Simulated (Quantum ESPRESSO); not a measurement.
# RbBr (Fm-3m): phonons by level of theory

Aim: how far do the phonons of RbBr (Fm-3m) hang on the functional and the potentials?

Calculated with Quantum ESPRESSO 7.5; DFT LDA, scalar-relativistic, plane waves, PseudoDojo norm-conserving pseudopotentials.

The database entry behind the starting cell differs from later determinations by our own check (about 0.5 % short), so it need not match the best structure at ambient conditions.

## Step 1: Set-up

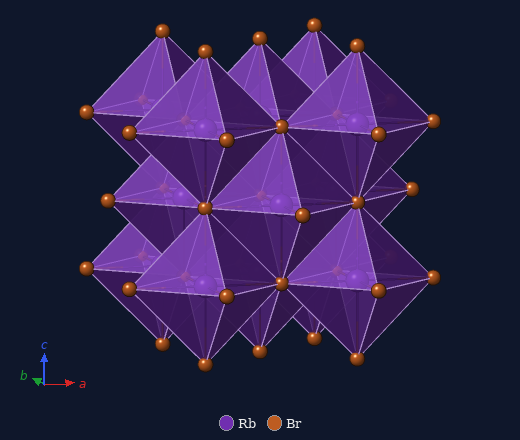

Start, viewed slightly off an axis; rubidium purple, bromine orange. This picture shows the conventional cell, with its axes. Some periodic images of atoms are drawn too.

Coordinates:

```cif
data_structure
_symmetry_space_group_name_H-M 'P 1'
_symmetry_Int_Tables_number 1
_cell_length_a 4.8465
_cell_length_b 4.8465
_cell_length_c 4.8465
_cell_angle_alpha 60.000
_cell_angle_beta 60.000
_cell_angle_gamma 60.000
_cell_volume 80.50
loop_
_atom_site_label
_atom_site_type_symbol
_atom_site_fract_x
_atom_site_fract_y
_atom_site_fract_z
_atom_site_occupancy
Rb1 Rb 0.00000 0.00000 0.00000 1
Br2 Br 0.50000 0.50000 0.50000 1
```

## Step 2: A probe with smearing

Before anything dear is run, a loose run with smearing shows whether this is a metal and how far the cell is from rest.

Input file probe.in:

```
 &control
    calculation='scf',
    prefix='x',
    outdir='./tmp',
    pseudo_dir='./pseudo',
    tprnfor=.true.,
    tstress=.true.,
    verbosity='high',
 /
 &system
    ibrav=0,
    nat=2,
    ntyp=2,
    ecutwfc=44.0,
    occupations='smearing',
    smearing='gaussian',
    degauss=0.01,
 /
 &electrons
    conv_thr=1.0d-07,
    mixing_beta=0.7,
    electron_maxstep=100,
 /
ATOMIC_SPECIES
 Rb     85.4678  Rb.upf
 Br     79.9040  Br.upf
CELL_PARAMETERS angstrom
     0.000000000    3.427000000    3.427000000
     3.427000000    0.000000000    3.427000000
     3.427000000    3.427000000    0.000000000
ATOMIC_POSITIONS crystal
 Rb     0.000000000   0.000000000   0.000000000
 Br     0.500000000   0.500000000   0.500000000
K_POINTS automatic
 4 4 4 0 0 0
```

Run with:

```console
$ OMP_NUM_THREADS=1 mpirun -n 4 pw.x -nk 4 -in probe.in > probe.out
```

Log:

```text
[banners, grids, parts of the stress and lines that vanish by symmetry left out]
Program PWSCF v.7.5
     Message from routine setup:
     using ibrav=0 with symmetry is DISCOURAGED, use correct ibrav instead
[...]
kinetic-energy cutoff     =      44.0000  Ry
     charge density cutoff     =     176.0000  Ry
     scf convergence threshold =      1.0E-07
[...]
Exchange-correlation= SLA  PW   NOGX NOGC
                           (   1   4   0   0   0   0   0)
[...]
48 Sym. Ops., with inversion, found
[...]
(     0          1          0      )
                  (     0          0          1      )
[...]
( -0.0000000  1.0000000  0.0000000 )
                  ( -0.0000000  0.0000000  1.0000000 )
[...]
(     1          0         -1      )
                  (     0          0         -1      )
[...]
(  0.0000000 -1.0000000 -0.0000000 )
[...]
(    -1          1          0      )
                  (     0          1         -1      )
[...]
( -1.0000000  0.0000000 -0.0000000 )
                  ( -0.0000000  1.0000000 -0.0000000 )
[...]
number of k points=     8  Gaussian smearing, width (Ry)=  0.0100
[...]
End of self-consistent calculation
[...]
the Fermi energy is     2.5235 ev
!    total energy              =     -86.03851421 Ry
[...]
convergence has been achieved in   6 iterations
[...]
atom    1 type  1   force =     0.00000000    0.00000000   -0.00000000
     atom    2 type  2   force =     0.00000000    0.00000000    0.00000000
[...]
Total force =     0.000000     Total SCF correction =     0.000000
[...]
total   stress  (Ry/bohr**3)                   (kbar)     P=      -12.64
[...]
XML data file, charge density, pseudopotentials, collected wavefunctions

   JOB DONE.
```

Run time: 3.1 s. Hardware: 4 MPI ranks of Intel Xeon at 2.70GHz, shared host; 11 s of CPU time.

Read from the output:

```
volume per atom   : 40.25 Å³
pressure          : -1.264 GPa
gap on the k-mesh : 3.949 eV
```

A gap of 3.9 eV opens on this mesh, so the crystal is taken as an insulator; the start stands at -1.3 GPa.

## Step 3: Relaxing the cell and atoms

The relaxation runs at a cutoff a fifth above that of the response, since stress converges more slowly with the basis than frequencies do. Forces and stress are brought to rest with tight thresholds.

Input file relax.in:

```
 &control
    calculation='vc-relax',
    prefix='x',
    outdir='./tmp',
    pseudo_dir='./pseudo',
    tprnfor=.true.,
    tstress=.true.,
    forc_conv_thr=2.0d-05,
    etot_conv_thr=1.0d-07,
    nstep=40,
 /
 &system
    ibrav=0,
    nat=2,
    ntyp=2,
    ecutwfc=53,
    occupations='fixed',
    nbnd=10,
 /
 &electrons
    conv_thr=1.0d-11,
    mixing_beta=0.7,
    electron_maxstep=100,
 /
 &ions
 /
 &cell
    press_conv_thr=0.2,
 /
ATOMIC_SPECIES
 Rb     85.4678  Rb.upf
 Br     79.9040  Br.upf
CELL_PARAMETERS angstrom
     0.000000000    3.427000000    3.427000000
     3.427000000    0.000000000    3.427000000
     3.427000000    3.427000000    0.000000000
ATOMIC_POSITIONS crystal
 Rb     0.000000000   0.000000000   0.000000000
 Br     0.500000000   0.500000000   0.500000000
K_POINTS automatic
 6 6 6 0 0 0
```

Run with:

```console
$ OMP_NUM_THREADS=1 mpirun -n 4 pw.x -nk 4 -in relax.in > relax.out
```

Log:

```text
[banners, grids, parts of the stress and lines that vanish by symmetry left out]
[banner, memory and clock lines left out]
Program PWSCF v.7.5

[...]
kinetic-energy cutoff     =      53.0000  Ry
     charge density cutoff     =     212.0000  Ry
     scf convergence threshold =      1.0E-11
[...]
energy convergence thresh.=      1.0E-07
     force convergence thresh. =      2.0E-05
     press convergence thresh. =      2.0E-01
     Exchange-correlation= SLA  PW   NOGX NOGC
                           (   1   4   0   0   0   0   0)
[...]
48 Sym. Ops., with inversion, found
[...]
number of k points=    16
[...]
End of self-consistent calculation
[...]
highest occupied, lowest unoccupied level (ev):     0.9750    4.9249
!    total energy              =     -86.03862956 Ry
[...]
convergence has been achieved in   9 iterations
[...]
atom    1 type  1   force =     0.00000000    0.00000000    0.00000000
     atom    2 type  2   force =    -0.00000000   -0.00000000    0.00000000
     Total force =     0.000000     Total SCF correction =     0.000000
[...]
total   stress  (Ry/bohr**3)                   (kbar)     P=      -12.35
[...]
number of bfgs steps    =   0
[...]
CELL_PARAMETERS (angstrom)
[...]
ATOMIC_POSITIONS (crystal)
Rb               0.0000000000        0.0000000000        0.0000000000
Br               0.5000000000        0.5000000000        0.5000000000
[...]
New effective cutoffs (rho, wfc):  212.69   53.22
[...]
End of self-consistent calculation
[...]
highest occupied, lowest unoccupied level (ev):     1.0181    4.9830
!    total energy              =     -86.03890762 Ry
[...]
convergence has been achieved in   7 iterations
[...]
atom    1 type  1   force =    -0.00000000   -0.00000000    0.00000000
     atom    2 type  2   force =     0.00000000    0.00000000   -0.00000000
     Total force =     0.000000     Total SCF correction =     0.000000
[...]
total   stress  (Ry/bohr**3)                   (kbar)     P=      -11.60
[...]
number of bfgs steps    =   1
[...]
WARNING: bfgs curvature condition failed, Theta= 0.855
[...]
CELL_PARAMETERS (angstrom)
[...]
ATOMIC_POSITIONS (crystal)
Rb               0.0000000000        0.0000000000       -0.0000000000
Br               0.5000000000        0.5000000000        0.5000000000
[...]
New effective cutoffs (rho, wfc):  214.04   53.56
[...]
End of self-consistent calculation
[...]
highest occupied, lowest unoccupied level (ev):     1.0835    5.0713
!    total energy              =     -86.03928921 Ry
[...]
convergence has been achieved in   8 iterations
[...]
atom    1 type  1   force =    -0.00000000    0.00000000    0.00000000
     atom    2 type  2   force =    -0.00000000    0.00000000   -0.00000000
     Total force =     0.000000     Total SCF correction =     0.000000
[...]
total   stress  (Ry/bohr**3)                   (kbar)     P=      -10.42
[...]
number of bfgs steps    =   2
[...]
CELL_PARAMETERS (angstrom)
[...]
ATOMIC_POSITIONS (crystal)
[...]
New effective cutoffs (rho, wfc):  216.08   54.07
[...]
End of self-consistent calculation
[...]
atom    1 type  1   force =     0.00000000    0.00000000   -0.00000000
     atom    2 type  2   force =    -0.00000000   -0.00000000    0.00000000
     Total force =     0.000000     Total SCF correction =     0.000000
[...]
total   stress  (Ry/bohr**3)                   (kbar)     P=       -5.34
[...]
number of bfgs steps    =   4
[...]
CELL_PARAMETERS (angstrom)
[...]
ATOMIC_POSITIONS (crystal)
[...]
New effective cutoffs (rho, wfc):  224.03   56.06
[...]
highest occupied, lowest unoccupied level (ev):     1.5818    5.7438
!    total energy              =     -86.04060945 Ry
[...]
convergence has been achieved in   9 iterations
[...]
atom    1 type  1   force =     0.00000000   -0.00000000   -0.00000000
     atom    2 type  2   force =     0.00000000    0.00000000    0.00000000
     Total force =     0.000000     Total SCF correction =     0.000000
[...]
total   stress  (Ry/bohr**3)                   (kbar)     P=        0.22
[...]
number of bfgs steps    =   5
[...]
CELL_PARAMETERS (angstrom)
[...]
ATOMIC_POSITIONS (crystal)
[...]
New effective cutoffs (rho, wfc):  223.84   56.01
[...]
highest occupied, lowest unoccupied level (ev):     1.5722    5.7309
!    total energy              =     -86.04060988 Ry
[...]
convergence has been achieved in   7 iterations
[...]
atom    1 type  1   force =     0.00000000    0.00000000    0.00000000
     atom    2 type  2   force =    -0.00000000    0.00000000    0.00000000
     Total force =     0.000000     Total SCF correction =     0.000000
[...]
total   stress  (Ry/bohr**3)                   (kbar)     P=       -0.01
[...]
number of bfgs steps    =   6
[...]
CELL_PARAMETERS (angstrom)
[...]
ATOMIC_POSITIONS (crystal)
[...]
New effective cutoffs (rho, wfc):  223.85   56.01
[...]
End of self-consistent calculation
[...]
highest occupied, lowest unoccupied level (ev):     1.5728    5.7317
!    total energy              =     -86.04060988 Ry
[...]
convergence has been achieved in   4 iterations
[...]
atom    1 type  1   force =     0.00000000    0.00000000   -0.00000000
     atom    2 type  2   force =    -0.00000000   -0.00000000    0.00000000
     Total force =     0.000000     Total SCF correction =     0.000000
[...]
total   stress  (Ry/bohr**3)                   (kbar)     P=        0.00
[...]
bfgs converged in   8 scf cycles and   7 bfgs steps
[...]
End of BFGS Geometry Optimization
     Final enthalpy           =     -86.0406098816 Ry
     File ./tmp/x.bfgs deleted, as requested
[...]
CELL_PARAMETERS (angstrom)
[...]
ATOMIC_POSITIONS (crystal)
Rb               0.0000000000       -0.0000000000        0.0000000000
Br               0.5000000000        0.5000000000        0.5000000000
[...]
Final scf calculation at the relaxed structure.
[...]
kinetic-energy cutoff     =      53.0000  Ry
     charge density cutoff     =     212.0000  Ry
     scf convergence threshold =      1.0E-13
[...]
press convergence thresh. =      2.0E-01
     Exchange-correlation= SLA  PW   NOGX NOGC
                           (   1   4   0   0   0   0   0)
[...]
48 Sym. Ops., with inversion, found
[...]
number of k points=    16
[...]
c_bands:  1 eigenvalues not converged
     c_bands:  1 eigenvalues not converged
[...]
End of self-consistent calculation
[...]
highest occupied, lowest unoccupied level (ev):     1.5728    5.7317
!    total energy              =     -86.04059643 Ry
[...]
convergence has been achieved in  11 iterations
[...]
atom    1 type  1   force =     0.00000000    0.00000000    0.00000000
     atom    2 type  2   force =     0.00000000    0.00000000    0.00000000
     Total force =     0.000000     Total SCF correction =     0.000000
[...]
total   stress  (Ry/bohr**3)                   (kbar)     P=        0.01
[...]
XML data file, charge density, pseudopotentials, collected wavefunctions
```

The job ended after 27 s (4 MPI ranks; 1.8 min of CPU time).

Step by step:

```csv
step,energy less that of the first step (eV),largest force (eV/Å),pressure (GPa),volume (Å³)
1,0.0000,0.0000,-1.23,80.50
2,-0.0038,0.0000,-1.16,79.99
3,-0.0090,0.0000,-1.04,79.23
4,-0.0156,0.0000,-0.85,78.11
5,-0.0229,0.0000,-0.53,76.45
6,-0.0269,0.0000,0.02,73.99
7,-0.0269,0.0000,0.00,74.09
8,-0.0269,0.0000,0.00,74.08
9,-0.0268,0.0000,0.00,74.08
```

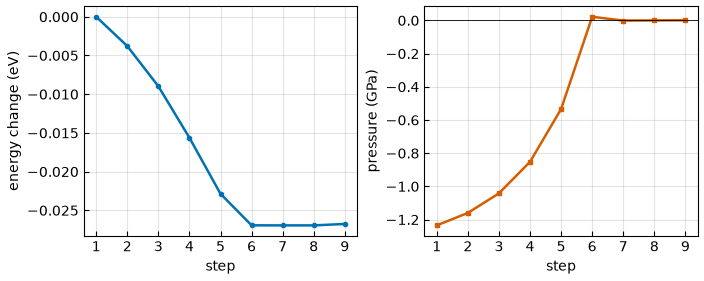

Energy and pressure along the relaxation.

```csv
"conventional cell, symmetrised",before,after,change
a (Å),6.854,6.667,-2.7 %
b (Å),6.854,6.667,-2.7 %
c (Å),6.854,6.667,-2.7 %
volume (Å³/atom),40.25,37.04,-8.0 %
```

The relaxed structure:

```
CELL_PARAMETERS angstrom
0.00000 3.33343 3.33343
3.33343 0.00000 3.33343
3.33343 3.33343 0.00000
ATOMIC_POSITIONS crystal
Rb 0.00000 0.00000 0.00000
Br 0.50000 0.50000 0.50000
```

The last row of the table of steps is pw.x's closing run on a basis chosen anew for the final cell, so its energy can jump.

Numbers from this step:

* volume per atom: 37.04 Å³
* pressure: 0.001 GPa
* gap on the k-mesh: 4.159 eV

The volume changes by -8.0 % from the cell with which this run began.

## Step 4: Ground state

The response is built on this ground state, so it is converged far tighter than an energy would need. With a gap, occupations are fixed, which also allows the response to an electric field.

Input file scf.in:

```
 &control
    calculation='scf',
    prefix='x',
    outdir='./tmp',
    pseudo_dir='./pseudo',
    tprnfor=.true.,
    tstress=.true.,
 /
 &system
    ibrav=0,
    nat=2,
    ntyp=2,
    ecutwfc=44.0,
    occupations='fixed',
    nbnd=10,
 /
 &electrons
    conv_thr=1.0d-12,
    mixing_beta=0.7,
    electron_maxstep=100,
 /
ATOMIC_SPECIES
 Rb     85.4678  Rb.upf
 Br     79.9040  Br.upf
CELL_PARAMETERS angstrom
     0.000000000    3.333433427    3.333433427
     3.333433427    0.000000000    3.333433427
     3.333433427    3.333433427    0.000000000
ATOMIC_POSITIONS crystal
 Rb     0.000000000   0.000000000   0.000000000
 Br     0.500000000   0.500000000   0.500000000
K_POINTS automatic
 6 6 6 0 0 0
```

Run with:

```console
$ OMP_NUM_THREADS=1 mpirun -n 4 pw.x -nk 4 -in scf.in > scf.out
```

Log:

```text
[banners, grids, parts of the stress and lines that vanish by symmetry left out]
[banner, memory and clock lines left out]
Program PWSCF v.7.5

[...]
kinetic-energy cutoff     =      44.0000  Ry
     charge density cutoff     =     176.0000  Ry
     scf convergence threshold =      1.0E-12
[...]
Exchange-correlation= SLA  PW   NOGX NOGC
                           (   1   4   0   0   0   0   0)
[...]
48 Sym. Ops., with inversion, found
[...]
number of k points=    16
[...]
End of self-consistent calculation
[...]
highest occupied, lowest unoccupied level (ev):     1.5729    5.7317
!    total energy              =     -86.04050641 Ry
[...]
convergence has been achieved in  10 iterations
[...]
atom    1 type  1   force =     0.00000000    0.00000000   -0.00000000
     atom    2 type  2   force =    -0.00000000   -0.00000000    0.00000000
     Total force =     0.000000     Total SCF correction =     0.000000
[...]
total   stress  (Ry/bohr**3)                   (kbar)     P=       -0.38
[...]
XML data file, charge density, pseudopotentials, collected wavefunctions
```

Wall time 5.2 s (4 MPI ranks); 20 s of CPU time.

This step gave:

| Item | Value |
| --- | --- |
| pressure | -0.038 GPa |

The cell stands at -0.038 GPa, close enough for phonons.

[end of part 1 of 4]

[Host names and launcher messages were left out of these logs when they were recorded.]

[Logs are printed without paths, hosts, clocks, repeated set-up lines and the standing remarks that a program may print on its own settings, such as how far it seeks lower states.]

[Hosts, paths, dates, database ids (printed as entryN), source tags and the programs' standing remarks are cut or masked in the printed files.]
